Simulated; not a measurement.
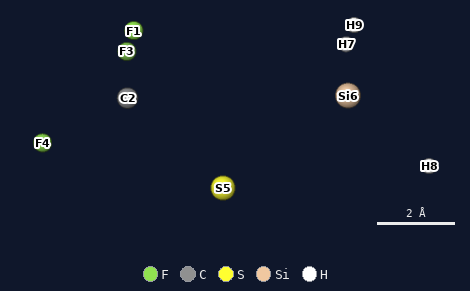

Figure 1. The structure as given in the input (ball-and-stick view, seen on its broad side; atoms are numbered from 1 in the order of the input). Sticks are drawn by distance; a stretched bond gets none, so the picture shows separate pieces.

**CH3F3SSi: single-point calculation**

- system: CH3F3SSi
- method: RKS wB97X-V/6-31G

Some settings of this run were made unusual or wrong on purpose. The geometry comes from this level: PBE0-D4/def2-TZVP. Figures and captions count atoms from 1; the log counts them from 0 in places.

**Input file**
```yaml
crystal:
  periodic: [false, false, false]
  atoms:
    - {symbol: F, position_ang: [3.453085, -0.888733, 0.980084]}
    - {symbol: C, position_ang: [2.459617, -0.646503, -1.326580]}
    - {symbol: F, position_ang: [1.420308, -2.868687, -1.914400]}
    - {symbol: F, position_ang: [4.342677, -0.226148, -2.937545]}
    - {symbol: S, position_ang: [0.245583, 1.948843, -1.547832]}
    - {symbol: Si, position_ang: [-2.471200, 0.783381, 1.246201]}
    - {symbol: H, position_ang: [-3.604231, -1.684194, 0.567507]}
    - {symbol: H, position_ang: [-4.372355, 2.833727, 1.112434]}
    - {symbol: H, position_ang: [-1.306055, 0.661198, 3.788004]}
basis:
  gaussian: {orbitals: 6-31G, final_grid: {core_spheres: 5, valence_spheres: 4, degree: 11}}
hamiltonian: {xc: {name: wB97X-V}}
output: {forces: true}
```

Run as:
```bash
dft run in.yaml --threads 4 --pin off --events-out ev --progress --plain --max-ram 10444MiB
```

**Output**
```
Functional definition: wB97X-V
  name "wB97X-V"
  cite "Mardirossian & Head-Gordon, Phys. Chem. Chem. Phys. 16, 9904 (2014) doi:10.1039/C3CP54374A"
  cite "Becke, J. Chem. Phys. 107, 8554 (1997) doi:10.1063/1.475007"
  cite "Vydrov & Van Voorhis, J. Chem. Phys. 133, 244103 (2010) doi:10.1063/1.3521275"
  parameter omega = 0.3/bohr
  parameter cx = 0.167
  parameter cx1 = 0.603
  parameter cx2 = 1.194
  parameter css0 = 0.556
  parameter css1 = -0.257
  parameter cos0 = 1.219
  parameter cos1 = -1.850
  parameter b = 6.0
  parameter c = 0.01
  exchange = spin_sum(e_x_unif_sr(omega)*poly(b97_u_x, 1 - cx, cx1, cx2)) + cx*exact_x_sr(omega) + exact_x_lr(omega)
  correlation = spin_sum(e_c_pw_same_spin*poly(b97_u_same, css0, css1))
      + integral(e_c_pw_opposite_spin*poly(b97_u_opposite, cos0, cos1)) + vv10(b, c)
732 factors; integrals over basis functions are off by at most 2.5e-4 eV
298 factors; integrals over basis functions are off by at most 1.8e-5 eV
mean field evaluation 1: about -27859.7232 eV, gradient 9.3e1 eV
mean field evaluation 2: about -26633.8162 eV, gradient 4.2e2 eV
mean field evaluation 4: about -27372.1255 eV, gradient 2.4e2 eV
mean field evaluation 8: about -27903.3239 eV, gradient 7.9e0 eV
mean field evaluation 16: about -27905.6486 eV, gradient 8.2e-1 eV
mean field evaluation 32: about -27905.7855 eV, gradient 1.8e-4 eV
mean field evaluation 64: about -27904.7176 eV, gradient 8.6e0 eV
mean field -27905.78547886 eV, -1025.5187011273 hartree, gradient 3.7e-6 eV, S^2 0.000000; 6 other end points of the search recorded, 0 dependent functions left out
the calculation of the forces begins
reference -27905.78547726 eV, -1025.5187010687 hartree; 33, 33 occupied and 35, 35 virtual orbitals, 732 factors
Total energy: -27905.78547726 eV, -1025.5187010687 hartree
Atom 0 at     3.453085    -0.888733     0.980084 Å, force    -1.255066     0.311610    -2.807259 eV/Å
Atom 1 at     2.459617    -0.646503    -1.326580 Å, force     1.889184    -1.897522    -0.041882 eV/Å
Atom 2 at     1.420308    -2.868687    -1.914400 Å, force     1.242939     2.743293     0.739439 eV/Å
Atom 3 at     4.342677    -0.226148    -2.937545 Å, force    -2.404304    -0.613782     2.109596 eV/Å
Atom 4 at     0.245583     1.948843    -1.547832 Å, force    -0.043985    -0.657549     0.494059 eV/Å
Atom 5 at    -2.471200     0.783381     1.246201 Å, force    -1.175217    -0.324760     1.076589 eV/Å
Atom 6 at    -3.604231    -1.684194     0.567507 Å, force     0.944882     1.837400     0.388611 eV/Å
Atom 7 at    -4.372355     2.833727     1.112434 Å, force     1.537970    -1.519949     0.008350 eV/Å
Atom 8 at    -1.306055     0.661198     3.788004 Å, force    -0.736403     0.121260    -1.967503 eV/Å
Dipole moment:    -4.289272     1.643469     1.954327 e Å
```

**What the run reported**

| quantity | value |
| --- | --- |
| outcome | converged |
| total energy | −27905.7855 eV |
| SCF solution under orbital rotations | stable |
| largest force (length of the vector) | 3.257 eV/Å |
| dipole moment | 23.98 D |
| hardware | 4 threads of Intel Xeon @ 2.60GHz, 23 GiB of memory available, shared host |
| wall time | 9 s (CPU time 32 s) |
| peak memory | 0.45 GiB |

**Diagnosis**

This input holds a deliberate fault: the coordinates are scaled as if typed in the wrong unit. The program still converged, but the numbers can't be taken as results for the intended system.
